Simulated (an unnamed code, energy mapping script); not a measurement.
# MnS2 monolayer: exchange couplings from total energies

Wanted: the magnetic order of MnS2 monolayer, its couplings and an estimate of its ordering temperature, by PBE+U (3.4 eV).

Calculated with the unnamed code; PBE with U = 3.4 eV on Mn d, ortho-atomic projectors; plane waves, U on orthogonalised atomic orbitals unless named otherwise, collinear spin, no spin–orbit coupling.

### Step 1. The starting structure

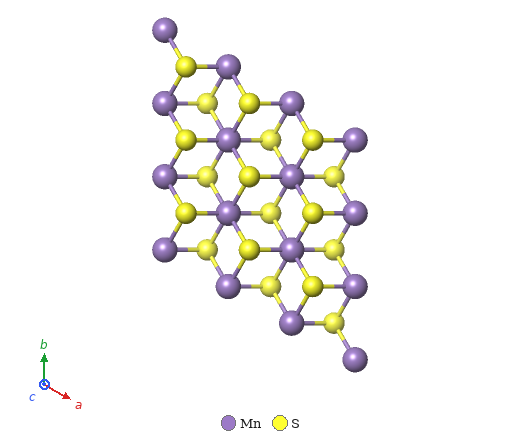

Start, viewed from above; manganese light purple, sulfur yellow. 3×3×1 cells are drawn. Some periodic images of atoms are drawn too.

The cell holds 3 atoms: 1 Mn and 2 S. Its edges and angles: a = 3.362 Å, b = 3.362 Å, c = 17.614 Å, α = 90.0°, β = 90.0°, γ = 120.0°. It derives from MnS2. one layer cut from the bulk crystal, unrelaxed, 15 A of vacuum. Vacuum lies along c.

The cell comes from a database of computed structures, and need not be the one that the compound takes in experiment.

The U corrects the self-interaction that lets semilocal functionals spread d and f electrons too far. Its value here is typed, not computed.

### Step 2. Which atoms carry moments

One run in the crystal's own cell, under LDA with U = 4.2 eV on Mn d, ortho-atomic projectors, shows which elements keep a moment. Transition or f elements with 0.3 μB or more enter the spin model; moments induced on other atoms do not.

input.yaml reads:

```yaml
crystal:
  lattice:
    - [3.362157862, 0.0, 0.0]
    - [-1.681078931, 2.91171412, 0.0]
    - [0.0, 0.0, 17.614128]
  atoms:
    - { symbol: Mn, position: [0.0, 0.0, 0.5], spin: 4.5 }
    - { symbol: S, position: [0.333333333, 0.666666667, 0.574205] }
    - { symbol: S, position: [0.666666667, 0.333333333, 0.425795] }
magnetization:
  spin_polarized: true
kpoints:
  mp_grid: { grid: [9, 9, 1] }
hamiltonian:
  xc: lda
  hubbard:
    sites: [{ species: Mn, l: d, u_eff: 4.2 }]
    projectors: ortho-atomic
scf:
  occupations: { method: fermi_dirac, width: 0.05 }
output:
  eigenvalues: true
```

On the command line:

```console
$ dft run input.yaml --threads 4 --pin off --max-ram 8192MiB --backend cpu --events-out ev --progress --plain --runs-dir out
```

Numbers of over 12 decimals in the logs are rounded to 6 here.

Output:

```text
Engine: dft, aarch64-unknown-linux-gnu
Pseudopotentials: kind: paw
Pseudopotential: Mn, paw, valence charge 15, recommended cutoff 420 eV (normal), Mn.paw
Pseudopotential: S, paw, valence charge 6, recommended cutoff 420 eV (normal), S.paw
Functional definition: SPW92
  exchange = slater_x
  correlation = pw_c
Crystal: 3 atoms, lattice volume = 172.436 Å³
Basis set: ecut = 420 eV, 3383 PW (Γ)
Bands: 20, of which v1, the nominal top of the filled ones, is band 14 counted from 1 (13 counted from 0)
Symmetry: 12 space group operations
Space group: P-3m1 (ITA 164), of the structure as read, at distance tolerance 5.6e-5 Å
Magnetic group: BNS 164.85 (UNI 1315), of the structure as read, at distance tolerance 5.6e-5 Å
k-points: 12 of 81
Non-local potential: Mn, projectors of the file, l = 0: 3, l = 1: 2, l = 2: 3, l = 3: 1
Non-local potential: S, projectors of the file, l = 0: 2, l = 1: 2, l = 2: 2
PAW form: soft (Blöchl's): semilocal exchange-correlation on the pseudo side does not see the compensation charge
PAW frozen core: Mn, regenerated for the run's functional, and the local potential with it (the file was generated under x = pbe(κ = 0.804, μ = 0.219515), c = pbe(β = 0.066725))
PAW frozen core: S, regenerated for the run's functional, and the local potential with it (the file was generated under x = pbe(κ = 0.804, μ = 0.219515), c = pbe(β = 0.066725))
PAW one-centre angular grid: Mn, 590 points (default); XC on 64 Gauss nodes
PAW one-centre angular grid: S, 110 points (default); XC on 64 Gauss nodes
Initial density: superposition of atomic densities (neutral atoms: chi_scale 0, normalization atom)
Starting moments: Σ|m| = 4.5 μB on 1 of 3 sites
Initial wavefunctions: pseudopotential atomic-orbital guess
Functional: x = slater, c = lda
SCF iter   1: F=—  HF=-5578.572238 eV  |F-HF|=—  |Δ(HF+E_count)|=         —  Δρ=2.23e-2 (↑2.23e-2 ↓1.89e-2)  dr2=8.64e-1  dr2_m=5.02e-1  M=3.054 μB ∫|m|=4.653 μB  β_m=0.30  ethr=3.10e-3  ⟨swp⟩=10.0  Hψ=3273  notcnv=0
preconditioner: auto → none  [insulator: Δε(μ)=0.117 eV  Ē_g=10.265 eV  σ=0.050 eV  W_gap=0.52  n_scr=10 (ndim 8)  ℏωp=12.3 eV  f_vac=0.643  D(μ)=0.71/eV (n_scr^D=4)  ε∞_Penn≈2.4]
SCF iter   2: F=—  HF=-5578.694832 eV  |F-HF|=—  |Δ(HF+E_count)|=   1.23e-1  Δρ=1.46e-2 (↑1.10e-2 ↓1.46e-2)  dr2=1.79e-1  dr2_m=2.20e-1  M=3.052 μB ∫|m|=4.635 μB  β_m=0.30  ethr=3.10e-3  ⟨swp⟩=2.6  Hψ=942  notcnv=0  defer=31
SCF iter   3: F=—  HF=-5578.853592 eV  |F-HF|=—  |Δ(HF+E_count)|=   1.59e-1  Δρ=1.27e-2 (↑1.27e-2 ↓9.34e-3)  dr2=1.16e-1  dr2_m=1.66e-1  M=3.030 μB ∫|m|=4.590 μB  β_m=0.30  ethr=6.63e-4  ⟨swp⟩=2.9  Hψ=801  notcnv=0  defer=37
[...]
spin-set hold released at iteration 11 (site moments contracting): the magnetisation degrees of freedom join the quasi-Newton model from the next iteration; the mixer history was flushed
[...]
SCF 1 converged in 20 iterations: F = -5579.080745 eV  dr2 = 2.99e-11
[...]
Symmetry: 4 space group operations
k-points: 25 of 81
[...]
Starting moments: Σ|m| = 4.5 μB on 1 of 3 sites; this step starts from the density that it was given
[...]
SCF 2 converged in 5 iterations: F = -5579.080745 eV  dr2 = 1.77e-8
[...]
SCF 3 converged in 6 iterations: F = -5579.080745 eV  dr2 = 6.39e-9
an SCF from another whole filling of 1 corrected shell (2 electrons), with 8 of the crystal's symmetry operations given up (25 k-points in place of 12), reached no lower state that the run goes on to. This is no proof of a minimum. Whole fillings of corrected shells: 2 of 2 tried, 0 with no close
SCF converged after 20 iterations
an eigenvalue changed by more than its tolerance at an iteration that met the thresholds in force, so the SCF went on 1 time: the last check found none over its tolerance
Magnetization: 3.0013 μB (15.0006 up, 11.9994 down)
Absolute magnetization: 4.2401 μB (∫|ρ↑−ρ↓|, with the PAW one-centre terms)
Spin contamination: 0.3889 ħ² per cell (⟨S²⟩ above its minimum at these occupations)
Per-site moments (μB) at R_I (Å): [(3.344778, 0.965323), (-0.224949, 0.965323), (-0.224949, 0.965323)]
Free energy (F): -5579.080745 eV
Harris-Foulkes:  -5579.080745 eV  (|F-HF|=2.09e-11)
Internal energy: -5579.076169 eV  (E = F + TS)
E sigma→0 (E₀):  -5579.078457 eV
Entropy (-TS):   -0.004576 eV (-1.525 meV/atom)
Fermi energy:    -1.530971 eV
--- Per-component energies (eV) ---
  E_band       = -595.985924
  E_kinetic    = 515.131594
  E_local      = -15320.519391  (includes V_loc(G=0)·N_el)
  E_nonlocal   = 306.747905
  E_hartree    = 7268.575819
  E_xc         = -304.261960
  E_vxc        = -319.256921  (∫ρ·V_xc dr)
  E_hubbard    = 2.171392  (on-site DFT+U / exact-exchange correction)
  E_vhub       = -7.195667  (the Hubbard potential's part of the band-sum identity)
  E_paw        = -2379.650884  (= ΣΔE_a)
  E_vpaw       = -308.044977  (= ΣTr[D̂ρ^β])
  E_aug_tail   = -0.000007  (compensation charges beyond the density's cutoff)
  E_ewald      = 4332.039016
  E_core_change = 0.690348  (= ΣΔE_core)
  E_smearing   = -0.004576  (= −TS)
  E_closure    = 0.000000  (closes the sum)
  Σ components = -5579.080745   (vs F -5579.080745, Δ=0.00e0)
--- Band table (eV; the first three rows and the last of 24) ---
  k-point 0 ↑: bands = [... 10 lower, -6.3358, -4.2851, -2.7465, -1.5223, -1.5223, 0.1253, 0.1253, 3.6293, ... 2 higher]
  k-point 1 ↑: bands = [... 10 lower, -6.3739, -4.3540, -2.5530, -2.1129, -1.6872, -0.5591, 0.0117, 3.8979, ... 2 higher]
  k-point 2 ↑: bands = [... 10 lower, -6.5134, -4.6137, -3.2333, -2.3820, -2.1909, -1.3984, -0.1380, 4.4372, ... 2 higher]
  k-point 11 ↓: bands = [... 10 lower, -3.8726, -3.8726, 0.6215, 0.9374, 0.9374, 1.2307, 1.2307, 5.5513, ... 2 higher]
Occupation matrices written to <dir>
```

Run time: 20 s. Hardware: 4 threads of Arm Neoverse V2, shared host; peak memory 0.68 GiB.

Spin moment in the sphere by atom:

```
atom  spin moment in the sphere (μB)
 Mn1                            3.34
  S2                           -0.22
  S3                           -0.22
```

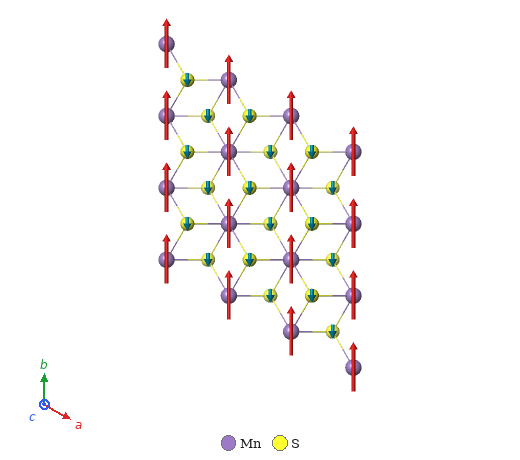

Spin moment in the sphere as arrows, the longest 3.34 μB. Up and down stand for the sign. Arrows give size and sign along the axis of quantisation, drawn up and down the page. Each arrow also spans its atom, so small moments look longer than they are. The two directions have two colours. 3×3×1 cells are drawn. Some periodic images of atoms are drawn too.

The run ends ferromagnetic; Mn carries the moments.

### Step 3. A run to fix the orbital filling

A corrected shell can settle in several orbital fillings. One parallel run, with an occupation width a fifth wider than the orders use, therefore is to supply the occupation matrices. All orders start from them.

input.yaml, the sections that differ from step 2:

```yaml
kpoints:
  mp_grid: { grid: [12, 12, 1] }
hamiltonian:
  xc: pbe
  hubbard:
    sites: [{ species: Mn, l: d, u_eff: 3.4 }]
    projectors: ortho-atomic
scf:
  occupations: { method: fermi_dirac, width: 0.084 }
# crystal, magnetization, output: as in step 2
```

Output:

```text
[...]
Crystal: 3 atoms, lattice volume = 172.436 Å³
Basis set: ecut = 420 eV, 3383 PW (Γ)
Bands: 20, of which v1, the nominal top of the filled ones, is band 14 counted from 1 (13 counted from 0)
Symmetry: 12 space group operations
[...]
k-points: 19 of 144
[...]
Starting moments: Σ|m| = 4.5 μB on 1 of 3 sites
[...]
SCF iter   1: F=—  HF=-5701.888497 eV  |F-HF|=—  |Δ(HF+E_count)|=         —  Δρ=2.36e-2 (↑2.36e-2 ↓1.98e-2)  dr2=8.92e-1  dr2_m=5.62e-1  M=3.039 μB ∫|m|=4.585 μB  β_m=0.30  ethr=3.10e-3  ⟨swp⟩=9.4  Hψ=5028  notcnv=0
[...]
SCF iter  18: F=-5702.609839 eV  HF=-5702.609839 eV  |F-HF|=1.44e-8  |Δ(HF+E_count)|=   4.09e-7  Δρ=3.48e-6 (↑2.45e-6 ↓3.48e-6)  dr2=8.70e-9  dr2_m=1.20e-8  M=3.001 μB ∫|m|=4.125 μB  ethr=2.69e-10  ⟨swp⟩=3.8  Hψ=2394  notcnv=0
SCF 1 converged in 18 iterations: F = -5702.609839 eV  dr2 = 8.70e-9
[...]
SCF converged after 18 iterations
Magnetization: 3.0009 μB (15.0005 up, 11.9995 down)
Absolute magnetization: 4.1246 μB (∫|ρ↑−ρ↓|, with the PAW one-centre terms)
[...]
Per-site moments (μB) at R_I (Å): [(3.282142, 0.965323), (-0.202630, 0.965323), (-0.202630, 0.965323)]
Free energy (F): -5702.609839 eV
[...]
Internal energy: -5702.602591 eV  (E = F + TS)
E sigma→0 (E₀):  -5702.606215 eV
Entropy (-TS):   -0.007248 eV (-2.416 meV/atom)
Fermi energy:    -1.265903 eV
[...]
--- Band table (eV; the first three rows and the last of 38) ---
  k-point 0 ↑: bands = [... 10 lower, -5.8209, -4.0121, -2.4982, -1.3173, -1.3173, 0.4039, 0.4039, 3.7210, ... 2 higher]
  k-point 1 ↑: bands = [... 10 lower, -5.8476, -4.0544, -2.3802, -1.6649, -1.4062, -0.0009, 0.3357, 3.8669, ... 2 higher]
  k-point 2 ↑: bands = [... 10 lower, -5.9383, -4.2024, -2.4629, -2.1024, -1.6859, -0.7716, 0.2099, 4.2471, ... 2 higher]
  k-point 18 ↓: bands = [... 10 lower, -3.7445, -3.7445, 0.8034, 1.0344, 1.0344, 1.3590, 1.3590, 5.9260, ... 2 higher]
Occupation matrices written to <dir>
```

Wall time 2.9 s (4 threads); peak memory 0.51 GiB.

This step gave:

| Item | Value |
| --- | --- |
| final state | ferromagnetic |
| electrons in the corrected shells | 5.478 e |
| largest moment | 3.282 μB |

### Step 4. Order 1: parallel, cell A of 6 atoms

The parallel order is the zero of energy for this cell and mesh.

input.yaml reads:

```yaml
crystal:
  lattice:
    - [3.362157862, 0.0, 0.0]
    - [-3.362157862, 5.82342824, 0.0]
    - [0.0, 0.0, 17.614128]
  atoms:
    - { symbol: Mn, position: [0.0, 0.0, 0.5], spin: 4.5 }
    - { symbol: Mn, position: [0.0, 0.5, 0.5], spin: 4.5 }
    - { symbol: S, position: [0.333333333, 0.333333334, 0.574205] }
    - { symbol: S, position: [0.333333333, 0.833333333, 0.574205] }
    - { symbol: S, position: [0.666666667, 0.166666666, 0.425795] }
    - { symbol: S, position: [0.666666667, 0.666666667, 0.425795] }
magnetization:
  spin_polarized: true
kpoints:
  mp_grid: { grid: [12, 6, 1] }
hamiltonian:
  xc: pbe
  hubbard:
    sites:
      - { species: Mn, l: d, u_eff: 3.4 }
      - { site: 0, l: d, u_eff: 3.4, starting_ns: [{ spin: up, occupation_matrix: mn1_major }, { spin: down, occupation_matrix: mn1_minor }] }
      - { site: 1, l: d, u_eff: 3.4, starting_ns: [{ spin: up, occupation_matrix: mn1_major }, { spin: down, occupation_matrix: mn1_minor }] }
    projectors: ortho-atomic
    occupation_matrices:
      mn1_major:
        matrix:
          - [0.991, 0.0, 0.0, 0.0, 0.0]
          - [0.0, 0.835, 0.0, 0.0, -0.107]
          - [0.0, 0.0, 0.835, -0.107, 0.0]
          - [0.0, 0.0, -0.107, 0.919, 0.0]
          - [0.0, -0.107, 0.0, 0.0, 0.919]
      mn1_minor:
        matrix:
          - [0.07, 0.0, 0.0, 0.0, 0.0]
          - [0.0, 0.277, 0.0, 0.0, 0.139]
          - [0.0, 0.0, 0.277, 0.139, 0.0]
          - [0.0, 0.0, 0.139, 0.178, 0.0]
          - [0.0, 0.139, 0.0, 0.0, 0.178]
scf:
  occupations: { method: fermi_dirac, width: 0.07 }
output:
  eigenvalues: true
  write_density: true
  write_potential: true
  elf: true
  volumetric_format: npy
```

Output:

```text
[...]
Crystal: 6 atoms, lattice volume = 344.872 Å³
Basis set: ecut = 420 eV, 6743 PW (Γ)
Bands: 38, of which v1, the nominal top of the filled ones, is band 27 counted from 1 (26 counted from 0)
Symmetry: 8 space group operations
[...]
k-points: 25 of 72
[...]
Starting moments: Σ|m| = 9 μB on 2 of 6 sites
[...]
SCF iter   1: F=—  HF=-11404.325830 eV  |F-HF|=—  |Δ(HF+E_count)|=         —  Δρ=2.86e-2 (↑2.86e-2 ↓2.26e-2)  dr2=1.73e0  dr2_m=1.73e0  M=6.031 μB ∫|m|=8.455 μB  β_m=0.30  ethr=3.10e-3  ⟨swp⟩=11.2  Hψ=10601  notcnv=0
[...]
SCF iter  15: F=-11405.217632 eV  HF=-11405.217632 eV  |F-HF|=7.96e-9  |Δ(HF+E_count)|=   4.19e-6  Δρ=1.84e-6 (↑1.70e-6 ↓1.84e-6)  dr2=1.11e-8  dr2_m=7.14e-9  M=6.001 μB ∫|m|=8.242 μB  ethr=1.36e-10  ⟨swp⟩=5.6  Hψ=6972  notcnv=0
SCF 1 converged in 15 iterations: F = -11405.217632 eV  dr2 = 1.11e-8
[...]
WARN: The output density's exchange-correlation potential varies sharply where the density is thin. Do not read a vacuum level from v_tot or v_xc, or from such a field of the output density. On a cell that repeats whose density bears no net charge and no dipole along the vacuum's axis use v_es (v_loc + v_h of the components); under efield.dipole_correction with no amplitude use v_es + v_field, which holds any externa [...]
SCF converged after 15 iterations
Magnetization: 6.0008 μB (30.0004 up, 23.9996 down)
Absolute magnetization: 8.2408 μB (∫|ρ↑−ρ↓|, with the PAW one-centre terms)
[...]
Per-site moments (μB) at R_I (Å): [(3.279686, 0.965323), (3.279686, 0.965323), (-0.201690, 0.965323), (-0.201690, 0.965323), (-0.201690, 0.965323), (-0.201690, 0.965323)]
Free energy (F): -11405.217632 eV
[...]
Internal energy: -11405.209126 eV  (E = F + TS)
E sigma→0 (E₀):  -11405.213379 eV
Entropy (-TS):   -0.008506 eV (-1.418 meV/atom)
Fermi energy:    -1.252913 eV
[...]
--- Specified on-site occupations, and those of the state reported ---
  electrons in the specified blocks: 10.9580 specified, 10.9550 found
  site 0 (l=d) ↑: largest change of an orbital's occupation 0.0011; electrons 4.4990 specified, 4.4969 found; spectral distance 0.0016
[...]
site 1 (l=d) ↓: largest change of an orbital's occupation 0.0006; electrons 0.9800 specified, 0.9805 found; spectral distance 0.0010
[...]
--- Band table (eV; the first three rows and the last of 50) ---
  k-point 0 ↑: bands = [... 23 lower, -4.4530, -4.0114, -3.3720, -3.2558, -2.4969, -1.3162, -1.3162, -0.2263, ... 7 higher]
  k-point 1 ↑: bands = [... 23 lower, -4.4802, -4.0537, -3.2232, -3.0733, -2.3789, -1.6638, -1.4051, -0.3381, ... 7 higher]
  k-point 2 ↑: bands = [... 23 lower, -4.2016, -3.9288, -2.8617, -2.6397, -2.4619, -2.1012, -1.6848, -0.7698, ... 7 higher]
  k-point 24 ↓: bands = [... 23 lower, -3.2235, 0.5756, 0.5756, 0.7690, 0.7690, 1.0995, 1.0995, 1.5251, ... 7 higher]
Occupation matrices written to <dir>
```

Run time: 18 s. Hardware: 4 threads; peak memory 1.3 GiB.

Spin moment in the sphere by atom:

```
atom  spin moment in the sphere (μB)
 Mn1                            3.28
 Mn2                            3.28
  S3                           -0.20
  S4                           -0.20
  S5                           -0.20
  S6                           -0.20
```

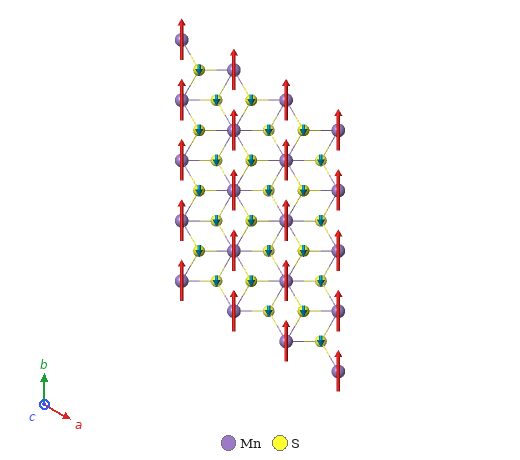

Spin moment in the sphere as arrows, the longest 3.28 μB. Up and down stand for the sign. Arrows give size and sign along the axis of quantisation, drawn up and down the page. Each arrow also spans its atom, so small moments look longer than they are. The two directions have two colours. 3×2×1 cells are drawn. Some periodic images of atoms are drawn too.

The run ends ferromagnetic.

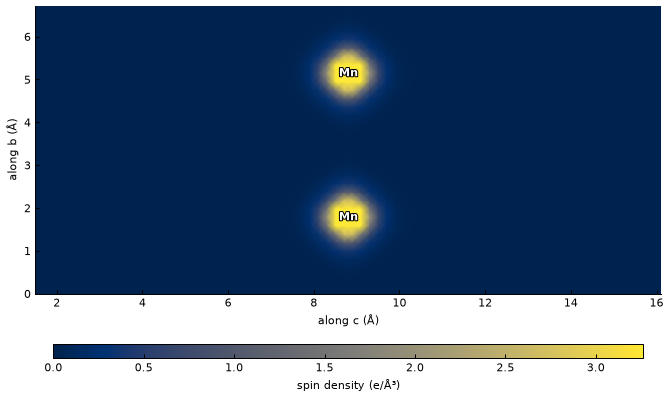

Spin density in the cb plane at fractional x = 0.000, with atoms of Mn within 0.2 Å of it. The map starts off the cell's origin, so that atoms lie inside it. The far vacuum is left out of the map.

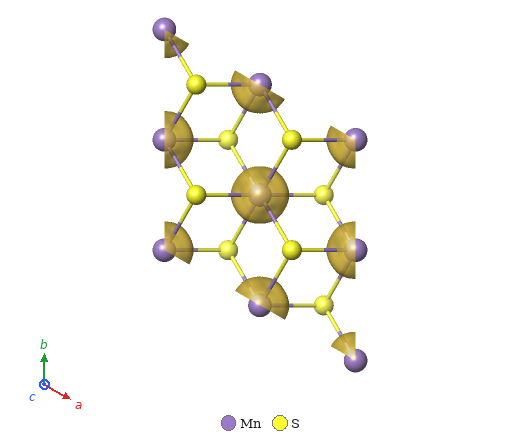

Surface of spin density = 0.25 e/Å³, which holds about 70 % of the integral of its size. 2×1×1 cells are drawn.

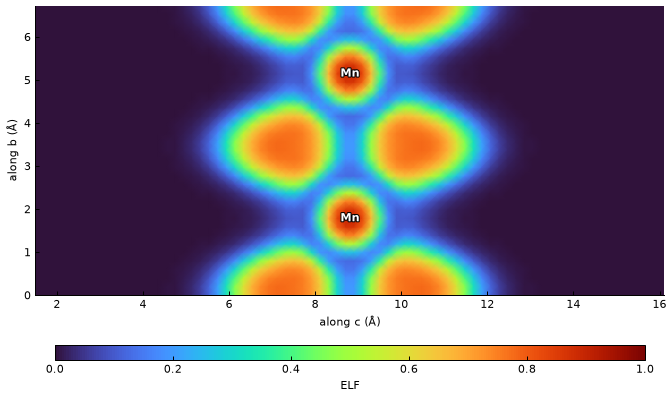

ELF in the cb plane at fractional x = 0.000, with atoms of Mn within 0.2 Å of it. It is the smooth field of the valence electrons, not physical close to the nuclei. The map starts off the cell's origin, so that atoms lie inside it. The far vacuum is left out of the map.

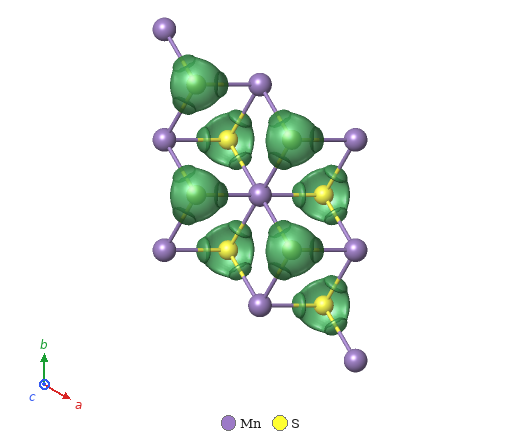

Surface of ELF = 0.85. 2×1×1 cells are drawn.

(Part 1 of 3 ends here.)

[Logs and program files are shortened in this print: banners, set-up blocks, solver, clock and traceback lines can be left out without a mark of their own.]

[Logs are printed without paths, hosts, clocks, repeated set-up lines and the standing remarks that a program may print on its own settings, such as how far it seeks lower states.]

[Hosts, paths, dates, database ids (printed as entryN), source tags and the programs' standing remarks are cut or masked in the printed files.]

[Where a cell is said to come from a database of computed structures, the database is the Materials Project.]
